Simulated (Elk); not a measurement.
**Single-point calculation of Mg**

System: Mg (Im-3m, 1 atom in the cell).
Method: DFT, LDA (Perdew-Wang), all-electron APW+lo, Dirac cores, scalar-relativistic bands; ground state, no spin polarisation (Elk 11.2.3 (patched build)).

The structure derives from an entry of the Crystallography Open Database.

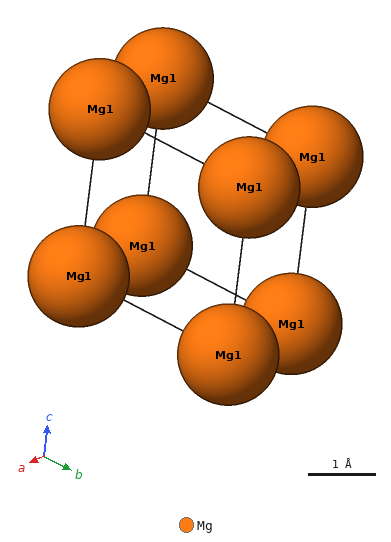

The structure as given in the input (spheres-only view of the cell of the calculation, seen slightly off an axis; atoms are numbered from 1 in the order of the input).

Input (elk.in):
```
tasks
  0

xctype
  3

rgkmax
  7.5

gmaxvr
  14.0

lmaxapw
  9

lmaxo
  7

lmaxi
  2

nrmtscf
  1.5

lradstp
  4

nempty
  5

epspot
  1e-06

epsengy
  0.0001

maxscl
  150

swidth
  0.001

sppath
  './'

avec
  -2.79018062301 2.79018062301 2.79018062301
  2.79018062301 -2.79018062301 2.79018062301
  2.79018062301 2.79018062301 -2.79018062301

atoms
  1
  'Mg.in'
  1
  0.000000000000 0.000000000000 0.000000000000   0.000 0.000 0.000

ngridk
  14 14 14
```

Command:
```bash
OMP_NUM_THREADS=1 elk
```

Standard output:
```
┌─────────────────────────────────┐
│ Elk code version 11.2.3 started │
└─────────────────────────────────┘

┌──────────────────┐
│ Current task : 0 │
└──────────────────┘

┌──────────────────┐
│ Elk code stopped │
└──────────────────┘
```

INFO.OUT (set-up, first and last loops):
```
┌─────────────────────────┐
│ Elk code version 11.2.3 │
└─────────────────────────┘

All units are atomic (Hartree, Bohr, etc.)

┌─────────────────────────────────────────────────┐
│ Ground-state run starting from atomic densities │
└─────────────────────────────────────────────────┘

Lattice vectors :
  -2.790180623       2.790180623       2.790180623
   2.790180623      -2.790180623       2.790180623
   2.790180623       2.790180623      -2.790180623

Reciprocal lattice vectors :
 -0.4749837373E-17   1.125945979       1.125945979
   1.125945979     -0.4749837373E-17   1.125945979
   1.125945979       1.125945979     -0.4749837373E-17

Unit cell volume      :    86.88742894
Brillouin zone volume :    2.854845821

Muffin-tin inner radius fraction :   0.1000000000E-01

Nuclei treated as point charges

Species : 1 (Mg)
 parameters loaded from : Mg.in
 name : magnesium
 nuclear charge    :   -12.00000000
 electronic charge :    12.00000000
 atomic mass :    44305.30466
 muffin-tin radius :    2.200000000
 number of radial points in muffin-tin :    597
 inner part over the whole radius :   0.9104848433E-02
 number on inner part of muffin-tin    :    417
 approximate nuclear radius :   0.5710277704E-04
 number of mesh points to nuclear radius :    193
 atomic positions (lattice), magnetic fields (Cartesian) :
  1 :   0.00000000  0.00000000  0.00000000    0.00000000  0.00000000  0.00000000

Total number of atoms per unit cell :    1
Total muffin-tin volume :    44.60223810
 ratio of muffin-tin to unit cell volume :   0.5133336162

Spin treatment :
 spin-unpolarised

Number of Bravais lattice symmetries :   48
Number of crystal symmetries         :   48
Crystal has inversion symmetry
Real symmetric eigensolver will be used

k-point grid :     14    14    14
k-point offset :    0.000000000       0.000000000       0.000000000
k-point set is reduced with full crystal symmetry group
Total number of k-points :      104

Muffin-tin radius times maximum |G+k| :    7.500000000
 using average radius
Maximum |G+k| for APW functions       :    3.409090909
Maximum (1/2)|G+k|²                   :    5.810950413
Maximum |G| for potential and density :    14.00000000
Constant for pseudocharge density :    8
 order of it for each species :   15
 order of it for pair densities of each species (exact exchange by exxq0 0: 16) :   11
Radial integration step length :    4

G-vector grid sizes :     24    24    24
Number of G-vectors :     4093

Maximum angular momentum used for
 APW functions            :    9
 outer part of muffin-tin :    7
 inner part of muffin-tin :    2

Total nuclear charge    :   -12.00000000
Total core charge       :    2.000000000
Total valence charge    :    10.00000000
Total excess charge     :    0.000000000
Total electronic charge :    12.00000000

Effective Wigner radius, rₛ :    1.200132040

Number of empty states         :      5
Total number of valence states :     11
Total number of core states    :      2

Third-order local-orbitals added for an l without core states : T
Total number of local-orbitals :     21

Exchange-correlation functional :      3     0     0
 Perdew-Wang/Ceperley-Alder, Phys. Rev. B 45, 13244 (1992)
 gradient requirement :    0
 local density approximation (LDA)

Smearing type :    3
 Fermi-Dirac
Smearing width :   0.1000000000E-02
Effective electronic temperature (K) :    315.7750248

Mixing type :    3
 Broyden mixing, J. Phys. A: Math. Gen. 17, L317 (1984)

Kohn-Sham potential initialised from atomic data

┌──────────────────────────────┐
│ Self-consistent loop started │
└──────────────────────────────┘

┌─────────────────┐
│ Loop number : 1 │
└─────────────────┘

Energies :
 Fermi                       :     0.24949436905655
 sum of occupied eigenvalues :     -103.72902581605
 electron kinetic            :      199.83205528362
 core electron kinetic       :      134.00352520945
 Coulomb                     :     -383.65091636478
 Coulomb potential           :     -282.59914857066
 nuclear-nuclear             :     -46.954811106060
 electron-nuclear            :     -392.24974284766
 Hartree                     :      55.553637588941
 Madelung                    :     -242.35134207945
 xc potential                :     -20.961932529014
 exchange                    :     -14.804424952988
 correlation                 :    -0.91117801263445
 electron entropic           :    -0.44877406084646E-04
 total energy                :     -199.53450892418

Charges :
 core                        :    2.000000000
 valence                     :    10.00000000
 interstitial                :    1.156520076
 muffin-tins (core leakage)
  species : 1 (Mg)
   atom 1                    :    10.84347992     ( -0.3406489104E-06)
 total in muffin-tins        :    10.84347992
 total calculated charge     :    11.99998843
 total charge                :    12.00000000
 error                       :   0.1156524563E-04

[... loops left out ...]

┌──────────────────┐
│ Loop number : 13 │
└──────────────────┘

Energies :
 Fermi                       :     0.29432957200240
 sum of occupied eigenvalues :     -103.39769291235
 electron kinetic            :      199.96414218167
 core electron kinetic       :      134.00571674486
 Coulomb                     :     -383.72292865036
 Coulomb potential           :     -282.60030618984
 nuclear-nuclear             :     -46.954811106060
 electron-nuclear            :     -392.39458548919
 Hartree                     :      55.626467944895
 Madelung                    :     -242.42277555544
 xc potential                :     -20.761528904189
 exchange                    :     -14.813022963934
 correlation                 :    -0.91144483193155
 electron entropic           :    -0.44298420570914E-04
 total energy                :     -199.48329856297

Charges :
 core                        :    2.000000000
 valence                     :    10.00000000
 interstitial                :    1.153798550
 muffin-tins (core leakage)
  species : 1 (Mg)
   atom 1                    :    10.84620145     ( -0.3406489073E-06)
 total in muffin-tins        :    10.84620145
 total calculated charge     :    11.99998736
 total charge                :    12.00000000
 error                       :   0.1264444277E-04

┌──────────────────────────────┐
│ Self-consistent loop stopped │
└──────────────────────────────┘

Wrote STATE.OUT
```

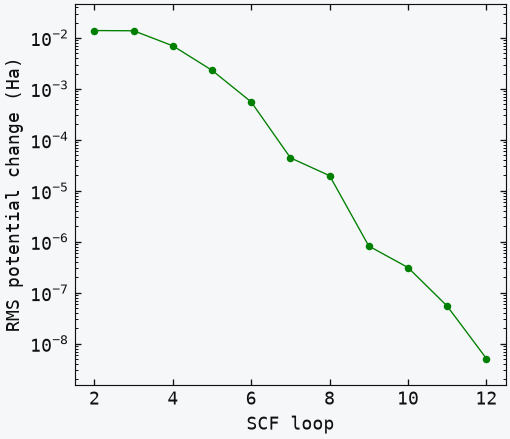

Convergence of the self-consistent field: RMS potential change against the SCF loop. The residual falls at every step.

Results in brief:

| quantity | value |
| --- | --- |
| outcome | converged |
| space group (tolerance 0.01 Å) | Im-3m (229) |
| total energy | −199.483299 hartree |
| Fermi energy | 0.294330 hartree |
| hardware | 1 thread of Arm Neoverse V1, 112 GiB of memory available, shared host |
| wall time | 5.6 s |
| peak memory | 0.05 GiB |
